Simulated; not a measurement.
**SiO₂ with one O vacancy: a line through an energy map**

Aim: follow the energy of SiO₂ with one O vacancy (17 atoms in the cell, cell charge +2) along one coordinate, path of O14 from its site (0) to the vacancy (1), 2.635 Å, with the other held at shift of O14 across the path, along a normal = 0.250 Å.

Computed with an electronic-structure code (DFT PBE+D3(BJ), scalar-relativistic, plane waves, PAW, unless a step's input says otherwise).

34 further runs of the same task are left out: 34 set aside as unsound or not needed.

## 1. The system as given

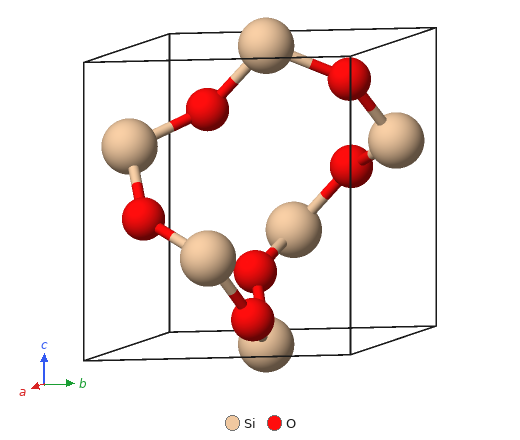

Start, viewed slightly off an axis; silicon light orange, oxygen red. Atoms on the faces are drawn again on the opposite ones.

As a file:

```cif
data_structure
_symmetry_space_group_name_H-M 'P3_221'
_symmetry_Int_Tables_number 154
_cell_length_a 4.9148
_cell_length_b 4.9148
_cell_length_c 5.4210
_cell_angle_alpha 90.000
_cell_angle_beta 90.000
_cell_angle_gamma 120.000
_cell_volume 113.40
loop_
_atom_site_label
_atom_site_type_symbol
_atom_site_symmetry_multiplicity
_atom_site_Wyckoff_symbol
_atom_site_fract_x
_atom_site_fract_y
_atom_site_fract_z
_atom_site_occupancy
Si1 Si 3 a 0.46604 0.00000 0.66667 1
O1 O 6 c 0.27409 0.41005 0.22034 1
```

This cell was relaxed beforehand with the same method: volume 12.60 Å³/atom, gap on the mesh 5.84 eV.

## 2. The scan

Atoms count from 1 in the order of the input.

An atom moved over a plane that holds its own site and a neighbouring vacancy.

- path of O14 from its site (0) to the vacancy (1), 2.635 Å: 11 values from −0.125 to 1.125
- shift of O14 across the path, along a normal: 9 values from −0.500 to 0.500 Å

Nothing else is relaxed (all other atoms held at the sites of the perfect crystal). Points are written as (first, second).

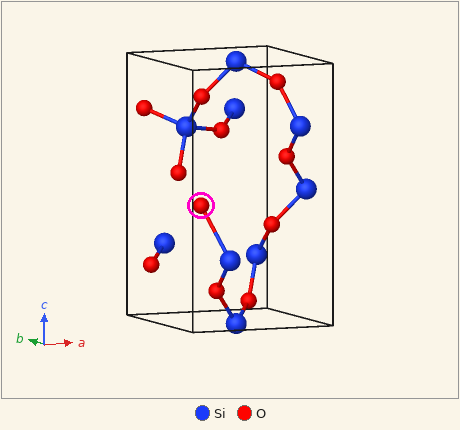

The geometry at (−0.125, 0.250 Å). Rings mark the moved atoms.

## 3. The run at (−0.125, 0.250 Å)

Input file input.yaml:

```yaml
crystal:
  lattice:
    - [-2.4573906087, 4.2563253884, 0.0]
    - [0.0, 0.0, 5.4210324304]
    - [7.3721718262, 4.2563253883, 0.0]
  atoms:
    - { symbol: Si, position: [0.7669799462, 0.6666666667, 0.2330200538] }
    - { symbol: Si, position: [0.2669799462, 0.6666666667, 0.7330200538] }
    - { symbol: Si, position: [0.9660401075, 0.3333333333, 0.5] }
    - { symbol: Si, position: [0.4660401075, 0.3333333333, 0.0] }
    - { symbol: Si, position: [0.2669799462, 0.0, 0.2669799462] }
    - { symbol: Si, position: [0.7669799462, 0.0, 0.7669799462] }
    - { symbol: O, position: [0.2730030153, 0.2203350802, 0.1370425925] }
    - { symbol: O, position: [0.7730030153, 0.2203350802, 0.6370425925] }
    - { symbol: O, position: [0.0690623811, 0.8870017469, 0.7949771961] }
    - { symbol: O, position: [0.6579346037, 0.5536684135, 0.0679802114] }
    - { symbol: O, position: [0.1579346037, 0.5536684135, 0.5679802114] }
    - { symbol: O, position: [0.0690623811, 0.7796649198, 0.2050228039] }
    - { symbol: O, position: [0.5690623811, 0.7796649198, 0.7050228039] }
    - { symbol: O, position: [0.1135089975, 0.1156402897, 0.4732411723] }
    - { symbol: O, position: [0.6579346037, 0.1129982531, 0.9320197886] }
    - { symbol: O, position: [0.7730030153, 0.4463315865, 0.3629574075] }
    - { symbol: O, position: [0.2730030153, 0.4463315865, 0.8629574075] }
total_charge: 2
basis:
  ecutwfc: 420
kpoints:
  mp_grid: { grid: [4, 4, 2] }
hamiltonian:
  xc: pbe
  pseudopotentials: { kind: paw, paw: { folder: soft_1 } }
  dispersion: d3bj
scf:
  occupations: { method: gaussian, width: 0.05 }
output:
  forces: true
  stress: true
  eigenvalues: true
  write_density: true
  write_potential: true
  elf: true
  volumetric_format: npy
```

Launch:

```sh
> dft run input.yaml --threads 4 --pin off --max-ram 8192MiB --backend cpu --events-out ev --progress --plain --runs-dir out
```

The log of the run:

```text
Warning: RAYON_NUM_THREADS=4 ignored (pool sized by the plan → 4); use --threads N
Engine: dft, aarch64-unknown-linux-gnu
Pseudopotentials: kind: paw
Pseudopotential: Si, paw, valence charge 4, recommended cutoff 420 eV (normal), <dir>
Pseudopotential: O, paw, valence charge 6, recommended cutoff 420 eV (normal), <dir>
Functional definition: PBE
  parameter kappa = 0.804
  parameter beta = 0.06672455060314922
  exchange = pbe_x(kappa = kappa, mu = beta*pi^2/3)
  correlation = pbe_c(beta = beta)
Crystal: 17 atoms, lattice volume = 226.804 Å³
Basis set: ecut = 420 eV, 4427 PW (Γ), exchange–correlation on 72×80×120 points (8 copies of the dense FFT grid, shifted against one another)
Bands: 61, of which v1, the nominal top of the filled ones, is band 44 counted from 1 (43 counted from 0)
Symmetry: 1 space group operations
Space group: P1 (ITA 1), of the structure as read, at distance tolerance 6.1e-5 Å
k-points: 20 of 32 (time reversal used)
Non-local potential: Si, projectors of the file, l = 0: 2, l = 1: 2, l = 2: 1
Non-local potential: O, projectors of the file, l = 0: 2, l = 1: 2, l = 2: 1
PAW form: soft (Blöchl's): semilocal exchange-correlation on the pseudo side does not see the compensation charge
PAW one-centre angular grid: Si, 110 points (default); XC on 64 Gauss nodes
PAW one-centre angular grid: O, 110 points (default); XC on 64 Gauss nodes
Initial density: superposition of atomic densities (chi_scale 0.1, normalization cell, long waves kept (reshape's long-wave potential 0.35 eV rms))
Initial wavefunctions: pseudopotential atomic-orbital guess
Functional: x = pbe(κ = 0.804, μ = 0.2195149727645171), c = pbe(β = 0.06672455060314922)
SCF iter   1: F=—  HF=-10099.513167 eV  |F-HF|=—  |Δ(HF+E_count)|=         —  Δρ=1.76e-1  dr2=7.46e1  ethr=3.10e-3  ⟨swp⟩=6.0  Hψ=5542  notcnv=0  defer=113
preconditioner: auto → Resta (q_TF=auto, 2.330 Å⁻¹)  ε∞=2.7  [insulator: Δε(μ)=3.628 eV  Ē_g=17.564 eV  σ=0.050 eV  W_gap=1.00  n_scr=48 (ndim 8)  ℏωp=23.1 eV  f_vac=0.005  D(μ)=0.00/eV (n_scr^D=0)  ε∞_Penn≈2.7]
SCF iter   2: F=—  HF=-10080.248226 eV  |F-HF|=—  |Δ(HF+E_count)|=    1.93e1  Δρ=7.36e-2  dr2=1.24e1  ethr=3.10e-3  ⟨swp⟩=4.4  Hψ=3238  notcnv=0  defer=241
preconditioner: auto → Kerker (q_TF=auto, 2.330 Å⁻¹)  [metal: Δε(μ)=0.008 eV  Ē_g=15.288 eV  σ=0.050 eV  W_gap=0.09  n_scr=48 (ndim 8)  ℏωp=23.1 eV  f_vac=0.013 (ignored in choosing the arm: the first look at the density read no void)  D(μ)=9.62/eV (n_scr^D=82)]
SCF iter   3: F=—  HF=-10079.053433 eV  |F-HF|=—  |Δ(HF+E_count)|=    1.19e0  Δρ=3.34e-2  dr2=2.61e0  ethr=3.10e-3  ⟨swp⟩=3.4  Hψ=2165  notcnv=0  defer=235
SCF iter   4: F=—  HF=-10078.912810 eV  |F-HF|=—  |Δ(HF+E_count)|=   1.41e-1  Δρ=2.20e-2  dr2=2.58e0  ethr=2.96e-3  ⟨swp⟩=2.5  Hψ=1096  notcnv=0  defer=235
SCF iter   5: F=—  HF=-10078.837095 eV  |F-HF|=—  |Δ(HF+E_count)|=   7.57e-2  Δρ=1.22e-2  dr2=1.02e0  ethr=2.93e-3  ⟨swp⟩=1.0  Hψ=1420  notcnv=0  defer=235
SCF iter   6: F=—  HF=-10078.804269 eV  |F-HF|=—  |Δ(HF+E_count)|=   3.28e-2  Δρ=4.14e-3  dr2=1.45e-1  ethr=1.16e-3  ⟨swp⟩=1.1  Hψ=986  notcnv=0  defer=235
SCF iter   7: F=—  HF=-10078.809512 eV  |F-HF|=—  |Δ(HF+E_count)|=   5.24e-3  Δρ=2.20e-3  dr2=2.06e-2  ethr=1.65e-4  ⟨swp⟩=2.5  Hψ=1087  notcnv=0  defer=235
SCF iter   8: F=—  HF=-10078.810053 eV  |F-HF|=—  |Δ(HF+E_count)|=   5.40e-4  Δρ=8.94e-4  dr2=2.22e-3  ethr=2.34e-5  ⟨swp⟩=1.6  Hψ=1001  notcnv=0  defer=235
SCF iter   9: F=—  HF=-10078.810213 eV  |F-HF|=—  |Δ(HF+E_count)|=   1.60e-4  Δρ=3.12e-4  dr2=2.77e-4  ethr=2.53e-6  ⟨swp⟩=2.8  Hψ=1748  notcnv=0  defer=235
SCF iter  10: F=—  HF=-10078.810260 eV  |F-HF|=—  |Δ(HF+E_count)|=   4.71e-5  Δρ=1.32e-4  dr2=5.41e-5  ethr=3.15e-7  ⟨swp⟩=2.2  Hψ=1803  notcnv=0  defer=235
SCF iter  11: F=—  HF=-10078.810234 eV  |F-HF|=—  |Δ(HF+E_count)|=   2.59e-5  Δρ=4.89e-5  dr2=1.07e-5  ethr=6.15e-8  ⟨swp⟩=2.8  Hψ=1859  notcnv=0  defer=235
SCF iter  12: F=—  HF=-10078.810237 eV  |F-HF|=—  |Δ(HF+E_count)|=   3.25e-6  Δρ=1.82e-5  dr2=1.98e-6  ethr=1.22e-8  ⟨swp⟩=2.6  Hψ=1798  notcnv=0  defer=235
SCF iter  13: F=—  HF=-10078.810238 eV  |F-HF|=—  |Δ(HF+E_count)|=   3.62e-7  Δρ=6.24e-6  dr2=2.39e-7  ethr=2.25e-9  ⟨swp⟩=2.9  Hψ=1691  notcnv=0  defer=235
SCF iter  14: F=-10078.810238 eV  HF=-10078.810238 eV  |F-HF|=3.33e-8  |Δ(HF+E_count)|=   1.57e-8  Δρ=2.62e-6  dr2=4.97e-8  ethr=1.14e-10  ⟨swp⟩=22.4  Hψ=12480  notcnv=0
WARN: dispersion: an atom stands within reach of a switch of its C6 between two reference coordination numbers of its element: through that C6 alone, e_disp changes by 0.025 eV or more while the distances to its neighbours run over a stretch of 0.05 Å that contains this geometry (sites counted from 0 in the run's list of atoms or, in a supercell that it derives, in that cell's: here a list of 17) — site 4 (Si): coordination number 3.621 (about 3.41 to 3.83 with every neighbour 0.05 Å farther or nearer), switch near 3.404 between the references 3.868 (weight 0.83) and 2.941 (weight 0.17), e_disp changing by some 0.03 eV. This is how the published method behaves, and the energy and the forces stay consistent. Where you compare this geometry's total energy with another's, compare their components.e_disp too, and, where the geometries are yours to choose, keep both on one side of the switch, which a site's coordination number tells: a relaxation that ends in reach of it can search the other side under relax.adjacent_minimum: search, except where no move that the cell, the constraints and the symmetry allow carries the atom there
SCF 1 converged in 14 iterations: F = -10078.810238 eV  dr2 = 4.97e-8
SCF converged after 14 iterations
Free energy (F): -10078.810238 eV
Harris-Foulkes:  -10078.810238 eV  (|F-HF|=3.33e-8)
Internal energy: -10078.798211 eV  (E = F + TS)
E sigma→0 (E₀):  -10078.804224 eV
Entropy (-TS):   -0.012027 eV (-0.707 meV/atom)
Fermi energy:    2.318280 eV
--- Per-component energies (eV) ---
  E_band       = -413.841532
  E_kinetic    = 2120.856912
  E_local      = -5649.493998  (includes V_loc(G=0)·N_el)
  E_nonlocal   = 703.575285
  E_hartree    = 2089.503725
  E_xc         = -1110.957129
  E_vxc        = -1271.594255  (∫ρ·V_xc dr)
  E_paw        = -4866.977656  (= ΣΔE_a)
  E_vpaw       = -496.209295  (= ΣTr[D̂ρ^β])
  E_aug_tail   = 0.009039  (compensation charges beyond the density's cutoff)
  E_ewald      = -3362.890856
  E_disp       = -2.423533  (pairwise vdW)
  E_smearing   = -0.012027  (= −TS)
  E_closure    = -0.000000  (closes the sum)
  E_deformation_potential = 22.871867  (in the stress; not in F)
  Σ components = -10078.810238   (vs F -10078.810238, Δ=0.00e0)
--- Forces (eV/Å), atoms counted from 1 ---
  atom   1  Si    -0.58607010     0.01607533    -2.39767711
  atom   2  Si    -0.00463972    -0.14528824    -0.09884904
  atom   3  Si     6.22232098    -3.29283609    11.14140402
  atom   4  Si    -1.56430751    -0.84706651    -0.09843538
  atom   5  Si     2.34906263    -0.53516779     1.36209264
  atom   6  Si     0.06073161     0.09559549    -0.09031451
  atom   7  O      1.58936443     0.72341592    -0.97275976
  atom   8  O      1.30338475    -0.65400343     0.28379457
  atom   9  O      0.13248300     0.09205172    -0.00813731
  atom  10  O      0.66053904     0.71589527     1.21491537
  atom  11  O     -0.21176878    -0.13149874     0.50114879
  atom  12  O      0.37689888     0.38046648     0.89445188
  atom  13  O     -0.21150825     0.09149384     0.04197049
  atom  14  O    -10.59761280     4.37178481   -12.99002519
  atom  15  O      0.53656140     0.14270424     0.29393122
  atom  16  O     -0.42438453    -1.25238708     1.07315947
  atom  17  O      0.36892668     0.22874729    -0.15068775
  max |Σ_I F_I| component: 1.83e-5 eV/Å
--- Stress (GPa, compression-positive) ---
        2.249013      -3.357518       2.368118
       -3.357510       4.108676      -2.396781
        2.368119      -2.396776      10.973519
  P = ⅓ Tr σ = 5.7771 GPa (57.771 kbar)
--- Band table (eV; the first three rows and the last of 20) ---
  k-point 0: bands = ["-17.3595", "-16.7725", "-16.5415", "-16.1157", "-16.0648", "-15.5721", "-15.2825", "-15.0016", "-14.7768", "-14.6908", "-14.6621", "-6.1682", "-6.0625", "-5.5751", "-4.9395", "-3.7658", "-3.6218", "-3.1591", "-2.8583", "-2.7567", "-2.5547", "-2.3193", "-1.3322", "-1.1551", "-1.1075", "-0.9256", "-0.5165", "-0.4244", "-0.3436", "0.0111", "0.0259", "0.2503", "0.3900", "0.6444", "0.6908", "0.8668", "0.9662", "1.1855", "1.3326", "1.4591", "1.5084", "1.7698", "2.0804", "2.2384", "2.2897", "6.0570", "8.5114", "9.0908", "9.6264", "10.1560", "10.9527", "11.2277", "11.7493", "12.1064", "12.3023", "12.6220", "12.9587", "13.0953", "13.2128", "13.5005", "13.5555"]
  k-point 1: bands = ["-17.3165", "-16.9179", "-16.4536", "-16.1431", "-15.9750", "-15.6003", "-15.2878", "-15.0093", "-14.7801", "-14.6969", "-14.6619", "-6.1695", "-5.9091", "-5.5933", "-5.2123", "-3.6907", "-3.3122", "-3.2248", "-2.9050", "-2.7953", "-2.6221", "-2.3968", "-1.3987", "-1.1821", "-1.0606", "-0.9384", "-0.4057", "-0.3982", "-0.1963", "0.0032", "0.0432", "0.1207", "0.5108", "0.5732", "0.6214", "0.8286", "0.9837", "1.0909", "1.2564", "1.4494", "1.5818", "1.8628", "2.0707", "2.2575", "2.3020", "6.0446", "8.5741", "8.9896", "9.7798", "10.2099", "10.7910", "11.2875", "11.7100", "11.7800", "12.2718", "12.6516", "12.8212", "13.0574", "13.2755", "13.5621", "13.7194"]
  k-point 2: bands = ["-17.2710", "-16.8061", "-16.5947", "-16.2336", "-15.9143", "-15.6167", "-15.3925", "-14.8970", "-14.7653", "-14.6926", "-14.6601", "-6.6201", "-5.8545", "-5.1854", "-4.8004", "-4.0897", "-3.5390", "-3.2367", "-2.8437", "-2.7118", "-2.4937", "-2.3170", "-1.4650", "-1.2003", "-1.0849", "-0.8411", "-0.5301", "-0.4609", "-0.2280", "0.0117", "0.1018", "0.2637", "0.3446", "0.5175", "0.7513", "0.8147", "0.9847", "1.1383", "1.2677", "1.4716", "1.6236", "1.7101", "2.0622", "2.2401", "2.3521", "5.9826", "8.6983", "9.2220", "9.7938", "10.3249", "10.9810", "11.4255", "11.6214", "11.9801", "12.1904", "12.4689", "12.8484", "12.9272", "13.1300", "13.3537", "13.6340"]
  k-point 19: bands = ["-17.1531", "-16.8474", "-16.5230", "-16.0836", "-15.7827", "-15.7398", "-15.5942", "-15.0007", "-14.8139", "-14.7458", "-14.6861", "-6.4803", "-5.9535", "-5.1553", "-4.4794", "-4.0982", "-3.5772", "-3.3954", "-2.9822", "-2.6440", "-2.4945", "-2.4205", "-1.9034", "-1.0864", "-0.9172", "-0.6834", "-0.5743", "-0.3909", "-0.2521", "-0.0505", "0.0697", "0.2600", "0.4540", "0.5808", "0.7886", "0.8619", "1.0045", "1.0490", "1.4668", "1.5517", "1.6960", "1.7709", "1.9994", "2.1476", "2.6744", "5.6743", "8.6771", "8.7852", "9.7793", "11.0443", "11.3492", "11.6390", "11.7805", "12.2550", "12.4822", "12.6177", "12.6817", "12.8801", "12.9285", "13.2392", "13.6207"]
```

It took 9.3 s on 4 threads of Arm Neoverse V2, shared host; peak memory 0.67 GiB.

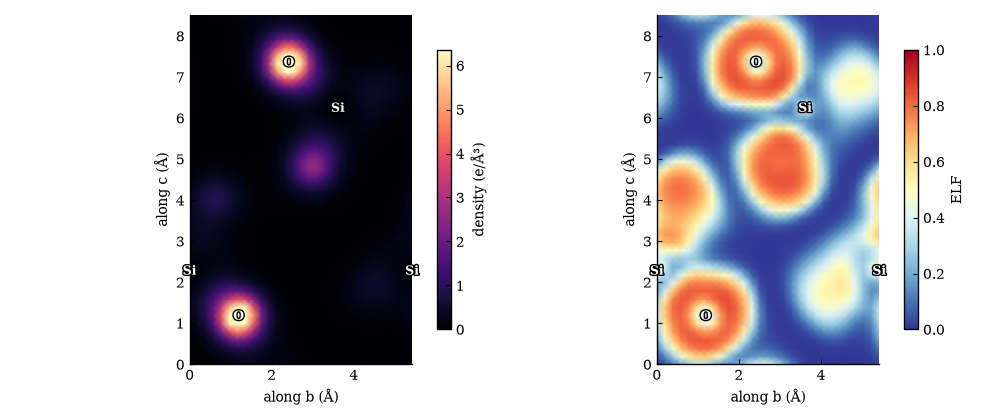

Density (left) and ELF (right) in a lattice plane of the grid's cell (edges 5.42 and 8.51 Å, at 0.267 of the third edge), which holds Si and O. Only atoms in the plane are labelled; the density scale stops at 6.36 e/Å³. Both are smooth fields of the valence electrons: close to the nuclei they are not physical.

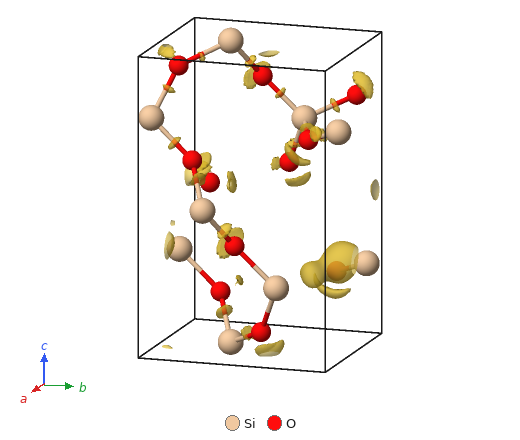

Surface of ELF = 0.85, drawn in one cell.

The highest ELF values outside the cores: 0.96 beside Si, off the lines to its neighbours, 1.0 Å from Si; 0.91 on the Si–Si line, 1.1 Å from Si; 0.88 beside O, off the lines to its neighbours, 0.6 Å from O.

[end of part 1 of 3]
